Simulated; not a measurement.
## V2O5: field-gradient calculation

The run: field-gradient calculation of V2O5 (P2₁/m, 14 atoms in the cell). Method and program: DFT, r2SCAN, plane-wave PAW, default files, scalar-relativistic, no spin polarisation.

It belongs to a series of runs on one base structure; here: functional r2SCAN at the relaxed positions. Figures and captions count atoms from 1; the log counts them from 0 in places.

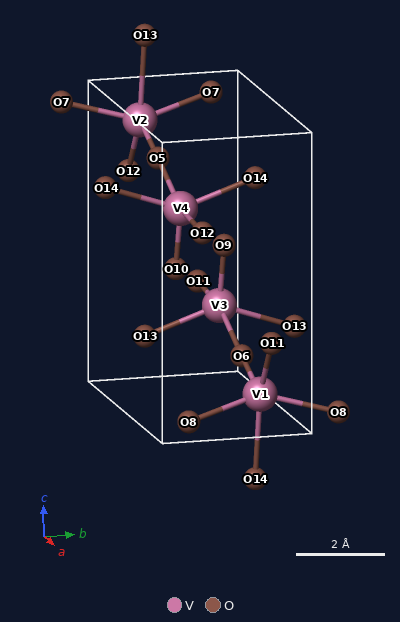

The input geometry (ball-and-stick view of the cell of the calculation, seen slightly off an axis; bonded neighbours outside the cell are drawn too; atoms are numbered from 1 in the order of the input).

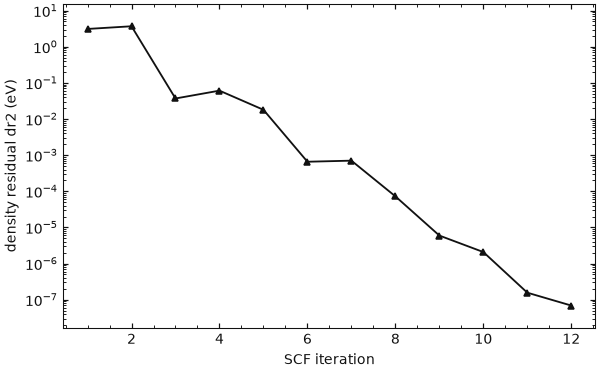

Convergence of the self-consistent field: density residual dr2 against the SCF iteration. The residual falls almost steadily, with no more than small rises.

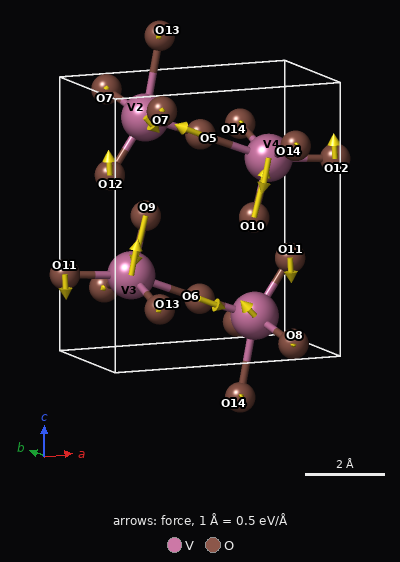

Forces on the atoms as yellow arrows (ball-and-stick view of the cell of the calculation, seen slightly off an axis; bonded neighbours outside the cell are drawn too; atoms are numbered from 1 in the order of the input). The largest act on O9, O10 (0.69 eV/Å); V3, V4 (0.48 eV/Å); O5, O6 (0.40 eV/Å); O11, O12 (0.33 eV/Å), among others. The geometry is not a stationary point of this energy.

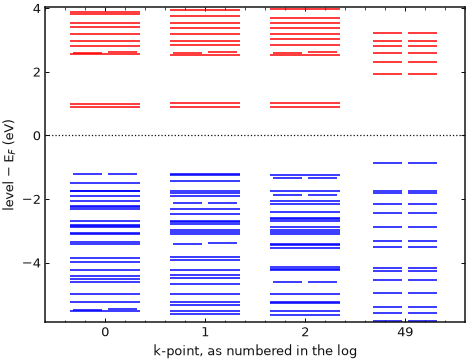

Kohn–Sham levels near the Fermi level (dotted) at the few k-points that the log prints; levels within 0.02 eV of each other stand side by side. Among these points the highest filled and lowest empty levels are 1.75 eV apart, which is the gap on the mesh.

The input and output of the run follow.

The input:
```yaml
crystal:
  lattice:
    - [6.2846045592, 0.0, 0.0]
    - [0.0, 3.57177, 0.0]
    - [-0.0085690324, 0.0, 7.1139948392]
  atoms:
    - { symbol: V, position: [0.8047395158, 0.75, 0.0989262742] }
    - { symbol: V, position: [0.1952604842, 0.25, 0.9010737258] }
    - { symbol: V, position: [0.2564033657, 0.75, 0.280008103] }
    - { symbol: V, position: [0.7435966343, 0.25, 0.719991897] }
    - { symbol: O, position: [0.4402024794, 0.25, 0.8242110091] }
    - { symbol: O, position: [0.5597975206, 0.75, 0.1757889909] }
    - { symbol: O, position: [0.1464188134, 0.75, 0.9665021559] }
    - { symbol: O, position: [0.8535811866, 0.25, 0.0334978441] }
    - { symbol: O, position: [0.3209446959, 0.75, 0.4935063599] }
    - { symbol: O, position: [0.6790553041, 0.25, 0.5064936401] }
    - { symbol: O, position: [0.961602189, 0.75, 0.300254084] }
    - { symbol: O, position: [0.038397811, 0.25, 0.699745916] }
    - { symbol: O, position: [0.2600085665, 0.25, 0.1953100005] }
    - { symbol: O, position: [0.7399914335, 0.75, 0.8046899995] }
kpoints:
  mp_grid: { grid: [4, 8, 4] }
scf:
  occupations: { method: fermi_dirac, width: 0.01 }
hamiltonian:
  xc: r2scan
  pseudopotentials: { kind: paw }
output:
  forces: true
  stress: true
  populations: true
  efg:
    quadrupole_moments_barn: { V: -0.052, O: -0.02558 }
    contact_densities: true
```

Launched with:
```bash
dft run input.yaml --threads 4 --pin off --max-ram 8192MiB --backend cpu --events-out ev --progress --plain --runs-dir out
```

Log:
```
Engine: dft, aarch64-unknown-linux-gnu
Pseudopotentials: kind: paw
Pseudopotential: V, paw, valence charge 13, recommended cutoff 500 eV (meta_gga), V.paw
Pseudopotential: O, paw, valence charge 6, recommended cutoff 500 eV (meta_gga), O.paw
Functional definition: r2SCAN
  parameter k0 = 0.174
  parameter k1 = 0.065
  parameter a1 = 4.9479
  exchange = r2scan_x(k0 = k0, k1 = k1, a1 = a1)
  correlation = r2scan_c
Crystal: 14 atoms, lattice volume = 159.689 Å³
Basis set: ecut = 500 eV, 4071 PW (Γ), exchange–correlation on 192×108×216 points (64 copies of the dense FFT grid, shifted against one another)
Bands: 70, of which v1, the nominal top of the filled ones, is band 56 counted from 1 (55 counted from 0)
Symmetry: 4 space group operations
Space group: P21/m (ITA 11), of the structure as read, at distance tolerance 5.4e-5 Å
k-points: 50 of 128
Non-local potential: V, projectors of the file, l = 0: 3, l = 1: 2, l = 2: 3, l = 3: 1
Non-local potential: O, projectors of the file, l = 0: 2, l = 1: 2, l = 2: 1
PAW form: soft (Blöchl's): semilocal exchange-correlation on the pseudo side does not see the compensation charge
PAW frozen core: V, regenerated for the run's functional (the file was generated under x = pbe(κ = 0.804, μ = 0.2195149727645171), c = pbe(β = 0.06672455060314922))
PAW frozen core: O, regenerated for the run's functional (the file was generated under x = pbe(κ = 0.804, μ = 0.2195149727645171), c = pbe(β = 0.06672455060314922))
PAW one-centre angular grid: V, 590 points (default); XC on 160 Gauss nodes
PAW one-centre angular grid: O, 302 points (default); XC on 160 Gauss nodes
Initial density: superposition of atomic densities (neutral atoms: chi_scale 0, normalization atom), corrected by the library's trained network
Initial wavefunctions: pseudopotential atomic-orbital guess
Functional: x = r2scan, c = r2scan; τ floored in thin density (d = 2e-4 eV/Å³)
SCF iter   1: F=—  HF=-17362.478249 eV  |F-HF|=—  |Δ(HF+E_count)|=         —  Δρ=3.95e-2  dr2=3.11e0  dr2_τ=1.04e0  ethr=1.77e-3  ⟨swp⟩=5.8  Hψ=11794  notcnv=0  defer=137
preconditioner: auto → Resta (q_TF=auto, 2.572 Å⁻¹)  ε∞=7.4  [insulator: Δε(μ)=2.291 eV  Ē_g=10.429 eV  σ=0.010 eV  W_gap=1.00  n_scr=42 (ndim 8)  ℏωp=26.3 eV  f_vac=0.109  D(μ)=0.00/eV (n_scr^D=0)  ε∞_Penn≈7.4]
SCF iter   2: F=—  HF=-17362.737120 eV  |F-HF|=—  |Δ(HF+E_count)|=   2.59e-1  Δρ=4.76e-2  dr2=3.69e0  dr2_τ=3.65e-1  ethr=1.77e-3  ⟨swp⟩=2.1  Hψ=6569  notcnv=0  defer=393
SCF iter   3: F=—  HF=-17362.357938 eV  |F-HF|=—  |Δ(HF+E_count)|=   3.79e-1  Δρ=7.36e-3  dr2=3.70e-2  dr2_τ=4.35e-3  ethr=1.77e-3  ⟨swp⟩=2.1  Hψ=4921  notcnv=0  defer=393
SCF iter   4: F=—  HF=-17362.362187 eV  |F-HF|=—  |Δ(HF+E_count)|=   4.25e-3  Δρ=6.03e-3  dr2=6.10e-2  dr2_τ=4.76e-3  ethr=3.30e-5  ⟨swp⟩=3.0  Hψ=5390  notcnv=0  defer=394
SCF iter   5: F=—  HF=-17362.358341 eV  |F-HF|=—  |Δ(HF+E_count)|=   3.85e-3  Δρ=3.10e-3  dr2=1.80e-2  dr2_τ=9.08e-4  ethr=3.30e-5  ⟨swp⟩=3.0  Hψ=5210  notcnv=0  defer=394
SCF iter   6: F=—  HF=-17362.356559 eV  |F-HF|=—  |Δ(HF+E_count)|=   1.78e-3  Δρ=6.79e-4  dr2=6.57e-4  dr2_τ=6.14e-5  ethr=1.60e-5  ⟨swp⟩=2.7  Hψ=4875  notcnv=0  defer=396
SCF iter   7: F=—  HF=-17362.356664 eV  |F-HF|=—  |Δ(HF+E_count)|=   1.05e-4  Δρ=5.85e-4  dr2=7.04e-4  dr2_τ=4.15e-5  ethr=5.87e-7  ⟨swp⟩=2.0  Hψ=5762  notcnv=0  defer=396
SCF iter   8: F=—  HF=-17362.356608 eV  |F-HF|=—  |Δ(HF+E_count)|=   5.58e-5  Δρ=1.89e-4  dr2=7.24e-5  dr2_τ=4.40e-6  ethr=5.87e-7  ⟨swp⟩=2.0  Hψ=4216  notcnv=0  defer=396
SCF iter   9: F=—  HF=-17362.356811 eV  |F-HF|=—  |Δ(HF+E_count)|=   2.02e-4  Δρ=5.56e-5  dr2=5.95e-6  dr2_τ=3.40e-7  ethr=6.46e-8  ⟨swp⟩=2.0  Hψ=4461  notcnv=0  defer=396
SCF iter  10: F=—  HF=-17362.356811 eV  |F-HF|=—  |Δ(HF+E_count)|=   4.56e-7  Δρ=3.62e-5  dr2=2.08e-6  dr2_τ=2.48e-7  ethr=5.32e-9  ⟨swp⟩=2.0  Hψ=4858  notcnv=0  defer=396
SCF iter  11: F=—  HF=-17362.356811 eV  |F-HF|=—  |Δ(HF+E_count)|=   2.35e-7  Δρ=9.33e-6  dr2=1.56e-7  dr2_τ=1.67e-8  ethr=1.86e-9  ⟨swp⟩=2.0  Hψ=4915  notcnv=0  defer=396
SCF iter  12: F=-17362.356811 eV  HF=-17362.356811 eV  |F-HF|=4.02e-8  |Δ(HF+E_count)|=   2.92e-8  Δρ=5.98e-6  dr2=6.87e-8  dr2_τ=3.86e-9  ethr=8.93e-11  ⟨swp⟩=9.6  Hψ=12826  notcnv=0
SCF 1 converged in 12 iterations: F = -17362.356811 eV  dr2 = 6.87e-8
  greatest PAW one-centre occupation: 1.000 electrons in one spin orbital (limit 2), on the V atom at site 1 (counted from 0), in its partial waves of l = 0
SCF converged after 12 iterations
Free energy (F): -17362.356811 eV
Harris-Foulkes:  -17362.356811 eV  (|F-HF|=4.02e-8)
Internal energy: -17362.356811 eV  (E = F + TS)
E sigma→0 (E₀):  -17362.356811 eV
Fermi energy:    6.238250 eV
--- Per-component energies (eV) ---
  E_band       = -1383.854261
  E_kinetic    = 3094.371057
  E_local      = -10308.841472  (includes V_loc(G=0)·N_el)
  E_nonlocal   = 264.616724
  E_hartree    = 4197.838206
  E_xc         = -1236.799316
  E_vxc        = -1791.016163  (∫ρ·V_xc dr)
  E_paw        = -6065.907697  (= ΣΔE_a)
  E_vpaw       = -1157.576530  (= ΣTr[D̂ρ^β])
  E_aug_tail   = 0.010875  (compensation charges beyond the density's cutoff)
  E_vtau       = 118.918689  (kinetic-family band-sum trace: ∫τ·v_τ [+ j·A + Jᵃ·Aᵃ] dr)
  E_ewald      = -7306.262657
  E_core_change = -1.382533  (= ΣΔE_core)
  E_smearing   = -0.000000  (= −TS)
  E_closure    = -0.000000  (closes the sum)
  Σ components = -17362.356811   (vs F -17362.356811, Δ=0.00e0)
--- Forces (eV/Å), atoms counted from 1 ---
  atom   1  V     -0.20304537     0.00000000     0.21827786
  atom   2  V      0.20304537     0.00000000    -0.21827786
  atom   3  V      0.09472471     0.00000000     0.46955443
  atom   4  V     -0.09472471     0.00000000    -0.46955443
  atom   5  O     -0.36648868     0.00000000     0.15418116
  atom   6  O      0.36648868     0.00000000    -0.15418116
  atom   7  O      0.00807885     0.00000000     0.05023830
  atom   8  O     -0.00807885     0.00000000    -0.05023830
  atom   9  O     -0.17543274     0.00000000    -0.66239454
  atom  10  O      0.17543274     0.00000000     0.66239454
  atom  11  O      0.01990740     0.00000000    -0.33284136
  atom  12  O     -0.01990740     0.00000000     0.33284136
  atom  13  O     -0.05082038     0.00000000    -0.03126588
  atom  14  O      0.05082038     0.00000000     0.03126588
  max |Σ_I F_I| component: 4.86e-17 eV/Å
--- Stress (GPa, compression-positive) ---
       -2.344350       0.000000      -0.517257
        0.000000      -3.169135       0.000000
       -0.517246       0.000000      -3.362195
  P = ⅓ Tr σ = -2.9586 GPa (-29.586 kbar)
--- PAW observables at the nuclei: V_zz in 10²¹ V/m², potentials from the cell's mean, atoms counted from 1 ---
  atom   1  V  V_zz =    +3.128098   η = 0.5029   by run symmetry: allowed   C_q = -3.9331 MHz
            electrostatic potential = -2685.320161 V   contact ρ = 65947.614117 e/Å³
  atom   2  V  V_zz =    +3.128098   η = 0.5029   by run symmetry: allowed   C_q = -3.9331 MHz
            electrostatic potential = -2685.320161 V   contact ρ = 65947.614117 e/Å³
  atom   3  V  V_zz =    +4.372322   η = 0.6501   by run symmetry: allowed   C_q = -5.4976 MHz
            electrostatic potential = -2685.584791 V   contact ρ = 65946.182291 e/Å³
  atom   4  V  V_zz =    +4.372322   η = 0.6501   by run symmetry: allowed   C_q = -5.4976 MHz
            electrostatic potential = -2685.584791 V   contact ρ = 65946.182291 e/Å³
  atom   5  O  V_zz =    -2.253261   η = 0.8438   by run symmetry: allowed   C_q = +1.3937 MHz
            electrostatic potential = -621.181734 V   contact ρ = 2154.961742 e/Å³
  atom   6  O  V_zz =    -2.253261   η = 0.8438   by run symmetry: allowed   C_q = +1.3937 MHz
            electrostatic potential = -621.181734 V   contact ρ = 2154.961742 e/Å³
  atom   7  O  V_zz =    +5.577328   η = 0.1935   by run symmetry: allowed   C_q = -3.4497 MHz
            electrostatic potential = -621.507975 V   contact ρ = 2152.400391 e/Å³
  atom   8  O  V_zz =    +5.577328   η = 0.1935   by run symmetry: allowed   C_q = -3.4497 MHz
            electrostatic potential = -621.507975 V   contact ρ = 2152.400391 e/Å³
  atom   9  O  V_zz =    -2.985253   η = 0.3353   by run symmetry: allowed   C_q = +1.8464 MHz
            electrostatic potential = -621.460816 V   contact ρ = 2158.253115 e/Å³
  atom  10  O  V_zz =    -2.985253   η = 0.3353   by run symmetry: allowed   C_q = +1.8464 MHz
            electrostatic potential = -621.460816 V   contact ρ = 2158.253115 e/Å³
  atom  11  O  V_zz =    -2.923918   η = 0.5065   by run symmetry: allowed   C_q = +1.8085 MHz
            electrostatic potential = -621.504304 V   contact ρ = 2154.854690 e/Å³
  atom  12  O  V_zz =    -2.923918   η = 0.5065   by run symmetry: allowed   C_q = +1.8085 MHz
            electrostatic potential = -621.504304 V   contact ρ = 2154.854690 e/Å³
  atom  13  O  V_zz =    +3.407898   η = 0.8213   by run symmetry: allowed   C_q = -2.1079 MHz
            electrostatic potential = -621.469920 V   contact ρ = 2152.790723 e/Å³
  atom  14  O  V_zz =    +3.407898   η = 0.8213   by run symmetry: allowed   C_q = -2.1079 MHz
            electrostatic potential = -621.469920 V   contact ρ = 2152.790723 e/Å³
--- Band table (eV; the first three rows and the last of 50) ---
  k-point 0: bands = ["-61.4905", "-61.4866", "-61.2163", "-61.2162", "-34.3791", "-34.3388", "-34.2054", "-34.1806", "-34.1349", "-34.1101", "-34.1062", "-34.0930", "-33.8856", "-33.8834", "-33.8421", "-33.8417", "-13.6343", "-12.8352", "-12.3875", "-12.3522", "-12.0889", "-12.0444", "-11.9785", "-11.8940", "-11.5321", "-11.2991", "0.2581", "0.7136", "0.7643", "0.7704", "0.9956", "1.2385", "1.6258", "1.7204", "1.8217", "2.0214", "2.2706", "2.3986", "2.8358", "2.9041", "3.1436", "3.1858", "3.3445", "3.3781", "3.4225", "3.5354", "3.9343", "3.9816", "4.0106", "4.1775", "4.3225", "4.4826", "4.5063", "4.7389", "5.0215", "5.0374", "7.1270", "7.2319", "8.7829", "8.8392", "8.8492", "9.0588", "9.1908", "9.4248", "9.6313", "9.7572", "10.0677", "10.1155", "10.3944", "10.4733"]
  k-point 1: bands = ["-61.4905", "-61.4867", "-61.2164", "-61.2162", "-34.3790", "-34.3388", "-34.2052", "-34.1804", "-34.1347", "-34.1107", "-34.1062", "-34.0930", "-33.8858", "-33.8833", "-33.8421", "-33.8416", "-13.6161", "-12.8554", "-12.4123", "-12.3324", "-12.1022", "-12.0495", "-11.9607", "-11.8998", "-11.5198", "-11.2997", "0.2708", "0.6387", "0.7160", "0.9077", "0.9952", "1.2502", "1.5781", "1.7668", "1.8428", "2.0100", "2.3242", "2.4161", "2.8369", "2.8473", "3.1284", "3.2100", "3.2679", "3.4406", "3.5181", "3.5506", "3.7614", "3.9345", "4.1017", "4.1196", "4.3378", "4.4195", "4.5041", "4.7989", "4.9832", "5.0214", "7.1213", "7.2476", "8.7738", "8.8321", "8.8482", "9.0695", "9.2219", "9.4265", "9.6301", "9.7583", "9.9859", "10.1735", "10.4256", "10.4525"]
  k-point 2: bands = ["-61.4905", "-61.4866", "-61.2164", "-61.2162", "-34.3790", "-34.3388", "-34.2050", "-34.1801", "-34.1345", "-34.1113", "-34.1062", "-34.0930", "-33.8859", "-33.8831", "-33.8422", "-33.8416", "-13.5966", "-12.8783", "-12.4251", "-12.3223", "-12.1117", "-12.0573", "-11.9299", "-11.9205", "-11.5070", "-11.3006", "0.2842", "0.5871", "0.7185", "0.9699", "0.9931", "1.2624", "1.6406", "1.6454", "1.9979", "2.0287", "2.0887", "2.6913", "2.8036", "2.8331", "3.1456", "3.1896", "3.2723", "3.3524", "3.5591", "3.6015", "3.6493", "3.8384", "4.0866", "4.1804", "4.3628", "4.3793", "4.4842", "4.8953", "4.9036", "4.9918", "7.1170", "7.2620", "8.7707", "8.8263", "8.8459", "9.0672", "9.2539", "9.4314", "9.6290", "9.7593", "9.9331", "10.2089", "10.4381", "10.4584"]
  k-point 49: bands = ["-61.4865", "-61.4865", "-61.2143", "-61.2143", "-34.3547", "-34.3547", "-34.1835", "-34.1835", "-34.1719", "-34.1719", "-34.1176", "-34.1176", "-33.9026", "-33.9026", "-33.8835", "-33.8835", "-12.4205", "-12.4205", "-12.1802", "-12.1802", "-12.0205", "-12.0205", "-11.9242", "-11.9242", "-11.3983", "-11.3983", "0.4184", "0.4184", "0.6430", "0.6430", "0.8472", "0.8472", "1.2813", "1.2813", "1.6899", "1.6899", "1.9652", "1.9652", "2.0644", "2.0644", "2.7305", "2.7305", "2.9056", "2.9056", "3.3699", "3.3699", "3.8099", "3.8099", "4.0772", "4.0772", "4.4238", "4.4238", "4.5056", "4.5056", "5.3622", "5.3622", "8.1660", "8.1660", "8.5604", "8.5604", "8.8275", "8.8275", "9.0381", "9.0381", "9.1972", "9.1972", "9.4732", "9.4732", "10.3170", "10.3170"]
--- Löwdin populations: 14 sites ---
  site symbol       q [e]
     0      V     11.5278
     1      V     11.5278
     2      V     11.5345
     3      V     11.5345
     4      O      6.4795
     5      O      6.4795
     6      O      6.7391
     7      O      6.7391
     8      O      6.3099
     9      O      6.3099
    10      O      6.5267
    11      O      6.5267
    12      O      6.6887
    13      O      6.6887
  spilling = 0.003461 (of n_electrons = 112.000000)
```

Key numbers:

- outcome: converged
- space group (tolerance 0.01 Å): P2₁/m (11)
- electrons treated: 112
- free energy: −17362.3568 eV
- Fermi energy: 6.238 eV
- gap on the k-point mesh: 1.75 eV
- pressure: −2.96 GPa
- field gradient V_zz (10²¹ V/m²): V 3.13, V 3.13, V 4.37, V 4.37, O −2.25, O −2.25, O 5.58, O 5.58 (the first 8 of 14 sites)
- largest force (length of the vector): 0.685 eV/Å
- hardware: 4 threads of Arm Neoverse N1, 54 GiB of memory available, shared host
- wall time: 58 s (CPU time 3.7 min)
- peak memory: 1.2 GiB
